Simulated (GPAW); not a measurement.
The Ti L₃ edge of atom 1 in TiH (Fm-3m), with 12 Ti at 2.96 Å (cuboctahedral, site symmetry m-3m), was computed in 2 ways: excited-electron core hole (neutral cell) and no core hole. Program and functional: GPAW, LDA, Gaussian full width 0.9 eV up to 4 eV, rising linearly to 3.5 eV at 25 eV; cells of 2 and 26 atoms (the run without a hole in the smaller).

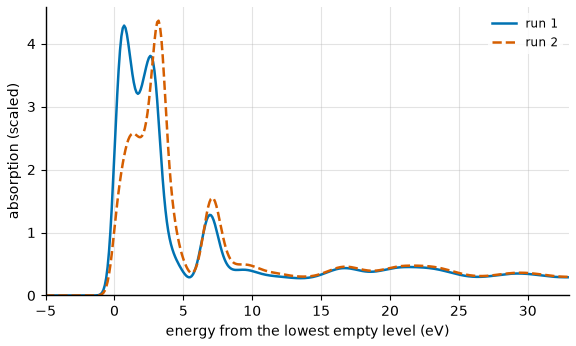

Each run is counted from its own lowest empty level or Fermi level and scaled to a mean of 1 over its first 20 eV.

Q: Which run is which?

Run 1: excited-electron core hole (neutral cell) (area from −2 to 6 eV 14.4, main maxima 0.7 eV (4.29), 2.6 eV (3.81), 6.9 eV (1.28) and 21.4 eV (0.45)). Run 2: no core hole (area from −2 to 6 eV 13.1, main maxima 3.2 eV (4.37), 7.1 eV (1.55) and 21.6 eV (0.47)). With each curve scaled to its own mean, the area from −2 to 6 eV with the hole is 14.4 against 13.1, and the centre of weight from −1 to 20 eV moves by -0.8 eV (first and strongest maxima below 20 eV: 3.2 eV (4.37) and 7.1 eV (1.55) without the hole, 0.7 eV (4.29), 2.6 eV (3.81) and 6.9 eV (1.28) with it); the shape changes all the same, by 44 % r.m.s.

What the underlying runs cost (GPAW, LDA, TiH, cutoff 430 eV), all on 4 MPI ranks of Arm Neoverse V2, shared host:

| run | atoms | k-mesh | spectrum's k-mesh | empty bands | core hole | wall time |
| --- | --- | --- | --- | --- | --- | --- |
| SCF | 2 | 10×10×10 | – | – | – | 3.5 s |
| core-level spectrum | 2 | 14×14×14 | 13×13×13 | 19 | – | 7.7 s |
| core-level spectrum | 26 | 5×5×5 | 6×6×6 | 209 | XCH | 10 min |

[Hosts, paths, dates, database ids (printed as entryN), source tags and the programs' standing remarks are cut or masked in the printed files.]

[Lists of maxima count a maximum above −3 eV only where it reaches 4 % of the highest in the window and stands out from its surroundings by 2 % of it (1.5 % where it reaches 55 %); shoulders and weaker maxima are passed over, and of the rest the first, up to two pre-edge ones and the few strongest are named.]
